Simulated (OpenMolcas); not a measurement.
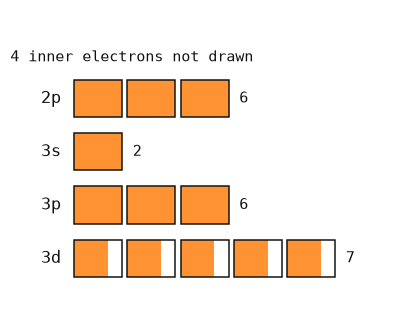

The outer shells of the leading configuration of the lowest level: a box for each of the 2l + 1 orbitals, shaded by the share of the shell that is filled, with the electron count at the right.

**Multiconfigurational calculation, with input and output: Ni³⁺**

System: Ni³⁺, among 2 point charges of −2 e at 1.67 Å, linear (D∞h), whose field is part of the energies.
Method: state-averaged CASSCF, active space 7 electrons in the shell 3d, basis ANO-RCC-VDZP, DKH2 scalar Hamiltonian, spin-orbit coupling by RASSI with atomic mean-field integrals (OpenMolcas).

**The input**
```
&GATEWAY
Coord
1

Ni 0.0 0.0 0.0
Basis=ANO-RCC-VDZP
Group=XYZ
NoMove
AngMom=0.0 0.0 0.0
AMFI
XField
1 Angstrom 0
0.000000 0.000000 1.670000 -2.000000
&SEWARD
&RASSCF
FileOrb=start.orb
Symmetry=1
Spin=4
nActEl=7 0 0
Inactive=3 6
Ras2=5 0
CIRoot=10 10 1
SDav=10
CIMx=300
Iter=120 100
PrWF=0.3
OrbListing=Nothing
MaxOrb=0
>>> COPY $Project.JobIph JOB001
&RASSCF
FileOrb=start.orb
Symmetry=1
Spin=2
nActEl=7 0 0
Inactive=3 6
Ras2=5 0
CIRoot=40 40 1
SDav=40
CIMx=300
Iter=120 100
PrWF=0.3
OrbListing=Nothing
MaxOrb=0
>>> COPY $Project.JobIph JOB002
&RASSI
NrOfJobIphs=2 10 40
1 2 3 4 5 6 7 8 9 10
1 2 3 4 5 6 7 8 9 10 11 12 13 14 15 16 17 18 19 20 21 22 23 24 25 26 27
28 29 30 31 32 33 34 35 36 37 38 39 40
IphNames
JOB001
JOB002
EJob
SpinOrbit
DIPRint=1.0
SOCoupling=1000.0
Subsets=2
Property=9
'ANGMOM' 1 'ANGMOM' 2 'ANGMOM' 3 'MLTPL  1' 1 'MLTPL  1' 2 'MLTPL  1' 3
'AMFI' 1 'AMFI' 2 'AMFI' 3
SOProperty=3
'ANGMOM' 1 'ANGMOM' 2 'ANGMOM' 3
```

The file start.orb holds starting orbitals from an earlier step. A driver script formed the levels outside the program, from RASSI's spin-orbit matrix and the active-space energies, averaged over the components of each term or state.

Hardware: 1 CPU thread, shared host.

Launched with:
```bash
OMP_NUM_THREADS=1 MOLCAS_MEM=1689 MOLCAS_PROJECT=a pymolcas a.inp > a.log  # once for each step of the input, in one work folder
```

**The program's output (extracts)**
```
--- SEWARD ---
Basis set label: NI.ANO-RCC...5S4P2D1F.

      Electronic valence basis set:
      ------------------
      Associated Effective Charge  28.000000 au
      Associated Actual Charge     28.000000 au
      Nuclear Model: Point charge

      Shell  nPrim  nBasis  Cartesian Spherical Contaminant
         s      21       5        X
         p      15       4        X
         d      10       2                 X
         f       6       1                 X
                  Relativistic Douglas-Kroll-Hess integrals:
                    - DKH order of Hamiltonian: 2
                    - DKH order of Properties : 0
                  Atomic mean-field integrals
--- RASSCF ---
Wave function specifications:
      -----------------------------

      Number of closed shell electrons          18
      Number of electrons in active shells       7
      Max number of holes in RAS1 space          0
      Max nr of electrons in RAS3 space          0
      Number of inactive orbitals                9
      Number of active orbitals                  5
      Number of secondary orbitals              20
      Spin quantum number                      1.5
      State symmetry                             1
Orbital specifications:
      -----------------------

      Symmetry species                           1   2
                                                ag  au
      Frozen orbitals                            0   0
      Inactive orbitals                          3   6
      Active orbitals                            5   0
      RAS1 orbitals                              0   0
      RAS2 orbitals                              5   0
      RAS3 orbitals                              0   0
      Secondary orbitals                         7  13
      Deleted orbitals                           0   0
      Number of basis functions                 15  19
      Number of CSFs                            10
      Number of root(s) required                10
      Iter CI   SX   CI       RASSCF       Energy    max ROT     max BLB   max BLB  Level Ln srch  Step   QN
          iter iter root      energy       change     param      element    value   shift minimum  type update
 Nr of preliminary CI iterations:   1
      Total energies have been shifted. Add                -1000.00 au
        1   1    7    0  -520.33810186    0.00E+00  -1.75E-01*   6  13 1  7.38E-01*  0.00   0.00    SX    NO
        2   1    7    0  -520.65866611   -3.21E-01*  8.68E-02    5  11 2  4.31E-01*  0.00   0.00    SX    NO
        3   1    7    0  -520.69889354   -4.02E-02* -6.78E-02    6  12 2 -2.47E-01*  0.00   0.00    SX    NO
        4   1    7    0  -520.72125184   -2.24E-02* -5.22E-02    5  11 2  1.95E-01*  0.00   0.00    SX    NO
        5   1    7    0  -520.72983887   -8.59E-03* -2.11E-02    6  12 2 -1.53E-01*  0.00   0.55    LS   YES
        6   1    6    0  -520.74776071   -1.79E-02* -3.52E-03    5  12 1  1.30E-02*  0.00   1.11    QN   YES
        7   1    5    0  -520.74794747   -1.87E-04* -2.39E-04    5  11 2  1.18E-03*  0.00   0.97    QN   YES
        8   1    5    0  -520.74794799   -5.29E-07*  3.53E-05    4  10 2  1.21E-04*  0.00   1.04    QN   YES
        9   1    4    0  -520.74794800   -7.21E-09  -5.04E-06    6  13 1  8.50E-06   0.00   1.01    QN   YES
      Convergence after  9 iterations
       10   1    4    0  -520.74794800   -8.07E-11  -5.04E-06    4  10 2 -6.81E-07   0.00   1.01    QN   YES
      Natural orbitals and occupation numbers for root  1
      sym 1:   1.500000   1.500000   1.000000   1.500000   1.500000
      Natural orbitals and occupation numbers for root  2
      sym 1:   1.500000   1.500000   1.000000   1.500000   1.500000
      Natural orbitals and occupation numbers for root  3
      sym 1:   1.765666   1.234334   1.000000   1.234334   1.765666
::    RASSCF root number  1 Total energy:  -1520.79737087
::    RASSCF root number  2 Total energy:  -1520.79737087
::    RASSCF root number  3 Total energy:  -1520.79501787
::    RASSCF root number  4 Total energy:  -1520.77822143
::    RASSCF root number  5 Total energy:  -1520.77822143
::    RASSCF root number  6 Total energy:  -1520.77159910
::    RASSCF root number  7 Total energy:  -1520.77159910
::    RASSCF root number  8 Total energy:  -1520.70499577
::    RASSCF root number  9 Total energy:  -1520.64254177
::    RASSCF root number 10 Total energy:  -1520.64254177
--- RASSCF ---
Wave function specifications:
      -----------------------------

      Number of closed shell electrons          18
      Number of electrons in active shells       7
      Max number of holes in RAS1 space          0
      Max nr of electrons in RAS3 space          0
      Number of inactive orbitals                9
      Number of active orbitals                  5
      Number of secondary orbitals              20
      Spin quantum number                      0.5
      State symmetry                             1
Orbital specifications:
      -----------------------

      Symmetry species                           1   2
                                                ag  au
      Frozen orbitals                            0   0
      Inactive orbitals                          3   6
      Active orbitals                            5   0
      RAS1 orbitals                              0   0
      RAS2 orbitals                              5   0
      RAS3 orbitals                              0   0
      Secondary orbitals                         7  13
      Deleted orbitals                           0   0
      Number of basis functions                 15  19
      Number of CSFs                            40
      Number of root(s) required                40
      Iter CI   SX   CI       RASSCF       Energy    max ROT     max BLB   max BLB  Level Ln srch  Step   QN
          iter iter root      energy       change     param      element    value   shift minimum  type update
 Nr of preliminary CI iterations:   1
      Total energies have been shifted. Add                -1000.00 au
        1   1    6    0  -520.60926038    0.00E+00   6.36E-03    7  14 1 -1.85E-02*  0.00   0.00    SX    NO
        2   1    6    0  -520.60949389   -2.34E-04* -3.73E-03    6  12 2 -1.76E-02*  0.00   0.00    SX    NO
        3   1    6    0  -520.60955094   -5.71E-05* -3.32E-03    6  12 2  1.21E-02*  0.00   0.00    SX    NO
        4   1    6    0  -520.60958702   -3.61E-05* -2.74E-03    6  12 2 -1.05E-02*  0.00   0.00    SX    NO
        5   1    6    0  -520.60961263   -2.56E-05* -1.24E-03    6  12 2  8.69E-03*  0.00   0.55    LS   YES
        6   1    4    0  -520.60967059   -5.80E-05* -1.79E-05    6  13 1 -6.33E-05   0.00   1.01    QN   YES
        7   1    3    0  -520.60967059   -3.17E-09   4.43E-06    6  12 2 -5.38E-06   0.00   1.06    QN   YES
      Convergence after  7 iterations
        8   1    3    0  -520.60967059   -4.91E-11   4.43E-06    6  12 2 -1.12E-06   0.00   1.06    QN   YES
      Natural orbitals and occupation numbers for root  1
      sym 1:   1.748983   1.767517   0.538921   1.230369   1.714211
      Natural orbitals and occupation numbers for root  2
      sym 1:   1.748983   1.230369   0.538921   1.767517   1.714211
      Natural orbitals and occupation numbers for root  3
      sym 1:   1.826751   1.826751   0.345677   1.865056   1.135765
::    RASSCF root number  1 Total energy:  -1520.70365439
::    RASSCF root number  2 Total energy:  -1520.70365439
::    RASSCF root number  3 Total energy:  -1520.70287202
::    RASSCF root number  4 Total energy:  -1520.70287202
::    RASSCF root number  5 Total energy:  -1520.69800122
::    RASSCF root number  6 Total energy:  -1520.69535171
::    RASSCF root number  7 Total energy:  -1520.68937765
::    RASSCF root number  8 Total energy:  -1520.68937765
::    RASSCF root number  9 Total energy:  -1520.68816447
::    RASSCF root number 10 Total energy:  -1520.68816447
::    RASSCF root number 11 Total energy:  -1520.68367637
::    RASSCF root number 12 Total energy:  -1520.68367637
::    RASSCF root number 13 Total energy:  -1520.67595540
::    RASSCF root number 14 Total energy:  -1520.67595540
::    RASSCF root number 15 Total energy:  -1520.66875449
::    RASSCF root number 16 Total energy:  -1520.66875449
::    RASSCF root number 17 Total energy:  -1520.65454991
::    RASSCF root number 18 Total energy:  -1520.65454991
::    RASSCF root number 19 Total energy:  -1520.65128412
::    RASSCF root number 20 Total energy:  -1520.65128412
::    RASSCF root number 21 Total energy:  -1520.63735744
::    RASSCF root number 22 Total energy:  -1520.62603633
::    RASSCF root number 23 Total energy:  -1520.62603633
::    RASSCF root number 24 Total energy:  -1520.62516026
::    RASSCF root number 25 Total energy:  -1520.62516026
::    RASSCF root number 26 Total energy:  -1520.62171134
::    RASSCF root number 27 Total energy:  -1520.59252849
::    RASSCF root number 28 Total energy:  -1520.59252849
::    RASSCF root number 29 Total energy:  -1520.55177173
::    RASSCF root number 30 Total energy:  -1520.54459663
--- RASSI ---
SPIN-FREE ENERGIES:
  (Shifted by EMIN (a.u.) =      -1520.7973708739)

 SF State       Relative EMIN(au)   Rel lowest level(eV)    D:o, cm**(-1)      L_eff

     1             0.0000000000        0.0000000000              0.0000         3.0
     2             0.0000000000        0.0000000000              0.0000         3.0
     3             0.0023530018        0.0640284410            516.4242         2.5
     4             0.0191494416        0.5210828525           4202.8166         2.9
     5             0.0191494416        0.5210828525           4202.8166         2.9
     6             0.0257717699        0.7012855863           5656.2497         3.0
     7             0.0257717699        0.7012855863           5656.2497         3.0
     8             0.0923751027        2.5136545994          20273.9916         1.8
    11             0.0937164876        2.5501555422          20568.3916         4.2
    12             0.0937164876        2.5501555422          20568.3916         4.2
    13             0.0944988562        2.5714448751          20740.1016         3.9
    14             0.0944988562        2.5714448751          20740.1016         3.9
    15             0.0993696554        2.7039860744          21809.1185         4.8
    16             0.1020191624        2.7760828329          22390.6181         3.9
    17             0.1079932227        2.9386452956          23701.7727         4.1
    18             0.1079932227        2.9386452956          23701.7727         4.1
    19             0.1092064048        2.9716576609          23968.0354         4.2
    20             0.1092064048        2.9716576609          23968.0354         4.2
    21             0.1136945067        3.0937851369          24953.0600         4.3
    22             0.1136945067        3.0937851369          24953.0600         4.3
    23             0.1214154699        3.3038832468          26647.6155         1.9
    24             0.1214154699        3.3038832468          26647.6155         1.9
    25             0.1286163806        3.4998300096          28228.0327         4.1
    26             0.1286163806        3.4998300096          28228.0327         4.1
    27             0.1428209661        3.8863564720          31345.5789         4.8
    28             0.1428209661        3.8863564720          31345.5789         4.8
    29             0.1460867523        3.9752230428          32062.3361         3.2
    30             0.1460867523        3.9752230428          32062.3361         3.2
     9             0.1548290999        4.2131144402          33981.0596         1.3
    10             0.1548290999        4.2131144402          33981.0596         1.3
    31             0.1600134388        4.3541874885          35118.8905         1.3
    32             0.1713345485        4.6622505779          37603.5869         2.4
    33             0.1713345485        4.6622505779          37603.5869         2.4
    34             0.1722106126        4.6860894960          37795.8607         4.9
    35             0.1722106126        4.6860894960          37795.8607         4.9
    36             0.1756595326        4.7799393882          38552.8112         2.0
    37             0.2048423848        5.5740452532          44957.7069         5.0
    38             0.2048423848        5.5740452532          44957.7069         5.0
    39             0.2455991488        6.6830933009          53902.7827         3.2
    40             0.2527742431        6.8783375610          55477.5338         3.0
Eigenvalues of complex Hamiltonian:
   -----------------------------------
  (Shifted by EMIN (a.u.) =      -1520.7973708739)

 SO State       Relative EMIN(au)   Rel lowest level(eV)    D:o, cm**(-1)     J-value

     1            -0.0054556124        0.0000000000              0.0000         1.7
     2            -0.0054556124        0.0000000000              0.0000         1.7
     3            -0.0021690682        0.0894314218            721.3131         2.3
     4            -0.0021690682        0.0894314218            721.3131         2.3
     5             0.0009745260        0.1749729791           1411.2523         3.5
     6             0.0009745260        0.1749729791           1411.2523         3.5
     7             0.0011595702        0.1800082892           1451.8648         2.3
     8             0.0011595702        0.1800082892           1451.8648         2.3
     9             0.0014723881        0.1885204975           1520.5204         3.0
    10             0.0014723881        0.1885204975           1520.5204         3.0
    11             0.0045580070        0.2724844652           2197.7354         1.9
    12             0.0045580070        0.2724844652           2197.7354         1.9
    13             0.0161012650        0.5865925158           4731.1877         3.3
    14             0.0161012650        0.5865925158           4731.1877         3.3
    15             0.0175252677        0.6253416030           5043.7202         3.4
    16             0.0175252677        0.6253416030           5043.7202         3.4
    17             0.0190246603        0.6661421554           5372.7988         3.4
    18             0.0190246603        0.6661421554           5372.7988         3.4
    19             0.0211007531        0.7226355193           5828.4485         2.6
    20             0.0211007531        0.7226355193           5828.4485         2.6
    21             0.0223845030        0.7575681318           6110.1991         2.5
    22             0.0223845030        0.7575681318           6110.1991         2.5
    23             0.0259016409        0.8532743302           6882.1216         2.2
    24             0.0259016409        0.8532743302           6882.1216         2.2
    25             0.0282591722        0.9174260252           7399.5399         2.2
    26             0.0282591722        0.9174260252           7399.5399         2.2
    27             0.0298236603        0.9599979149           7742.9054         2.2
    28             0.0298236603        0.9599979149           7742.9054         2.2
    29             0.0895020977        2.5839309256          20840.8084         4.2
    30             0.0895020977        2.5839309256          20840.8084         4.2
    31             0.0915083919        2.6385249729          21281.1391         3.5
    32             0.0915083919        2.6385249729          21281.1391         3.5
    33             0.0916384390        2.6420637337          21309.6811         2.2
    34             0.0916384390        2.6420637337          21309.6811         2.2
    35             0.0917377260        2.6447654696          21331.4721         2.5
    36             0.0917377260        2.6447654696          21331.4721         2.5
    37             0.0940221511        2.7069278455          21832.8455         4.7
    38             0.0940221511        2.7069278455          21832.8455         4.7
    39             0.0981203814        2.8184463720          22732.3030         4.0
    40             0.0981203814        2.8184463720          22732.3030         4.0
    41             0.0987567352        2.8357624422          22871.9666         3.2
Weights of the five most important spin-orbit-free states for each spin-orbit state.

 SO State  Total energy (au)           Spin-free states, spin, and weights
 -------------------------------------------------------------------------------------------------------
    1        -0.005456       2 1.5  0.4991    1 1.5  0.4991   25 0.5  0.0009   26 0.5  0.0009   34 0.5  0.0000
    2        -0.005456       2 1.5  0.4991    1 1.5  0.4991   25 0.5  0.0009   26 0.5  0.0009   34 0.5  0.0000
    3        -0.002169       2 1.5  0.4935    1 1.5  0.4935    7 1.5  0.0059    6 1.5  0.0059   18 0.5  0.0003
    4        -0.002169       1 1.5  0.4935    2 1.5  0.4935    7 1.5  0.0059    6 1.5  0.0059   18 0.5  0.0003
    5         0.000975       3 1.5  0.9386    5 1.5  0.0292    4 1.5  0.0292   16 0.5  0.0012    6 1.5  0.0003
    6         0.000975       3 1.5  0.9386    5 1.5  0.0292    4 1.5  0.0292   16 0.5  0.0012    6 1.5  0.0003
    7         0.001160       2 1.5  0.4901    1 1.5  0.4901    7 1.5  0.0085    6 1.5  0.0085    4 1.5  0.0005
    8         0.001160       1 1.5  0.4901    2 1.5  0.4901    6 1.5  0.0085    7 1.5  0.0085    5 1.5  0.0005
    9         0.001472       3 1.5  0.9614    4 1.5  0.0165    5 1.5  0.0165   12 0.5  0.0010   11 0.5  0.0010
   10         0.001472       3 1.5  0.9614    4 1.5  0.0165    5 1.5  0.0165   12 0.5  0.0010   11 0.5  0.0010
   11         0.004558       2 1.5  0.4903    1 1.5  0.4903    6 1.5  0.0067    7 1.5  0.0067    3 1.5  0.0021
   12         0.004558       1 1.5  0.4903    2 1.5  0.4903    7 1.5  0.0067    6 1.5  0.0067    3 1.5  0.0021
```

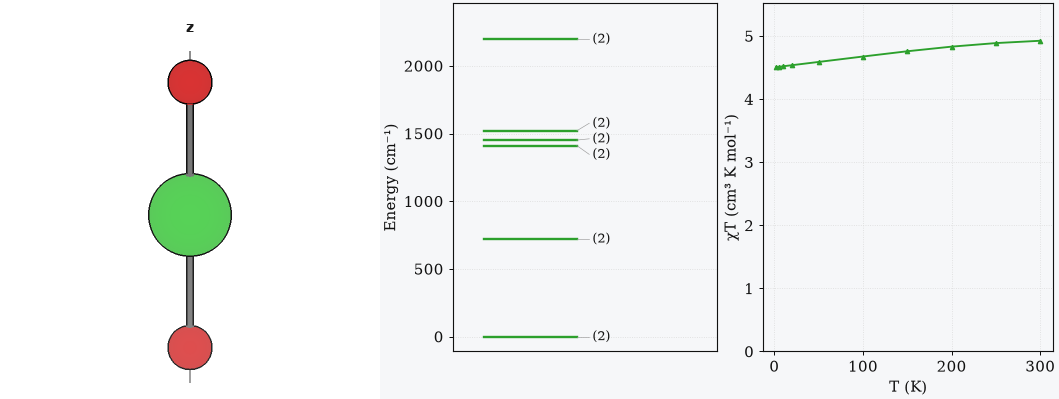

Ni³⁺ (3d⁷) among 2 point charges of −2 e at 1.67 Å, arranged as: linear (D∞h), with its levels and susceptibility. Labels give the representation in O, Td, D4 or D3 as the site allows (double group for half-integer spin) where it could be assigned and, in brackets, the degeneracy; spin-free states, where drawn, share the zero of the spin-orbit levels. Powder susceptibility by Van Vleck's formula. The ground level is a Kramers doublet, 100 % from states of spin multiplicity 4. Its principal g values are 0.00, 0.00 and 12.00, easy-axis. The next level lies at 721 cm⁻¹. χT is 4.51 cm³ K mol⁻¹ at 2 K and 4.93 at 300 K, an effective moment of 6.28 μB.

**Key numbers**

- outcome: converged
- energy of the lowest spin-free term: −1520.79737 hartree
- energy of the lowest spin-orbit level: −1520.80283 hartree
- largest spread among components of a term: 0.0 cm⁻¹
- wall time: 17 s

**Notes**

Without dynamic correlation the splittings between terms come out too large, often by 20 to 50 %. Limits: point charges lack covalency, field too small at true ligand charges; small active space favours high spin, ground spin may be wrong.
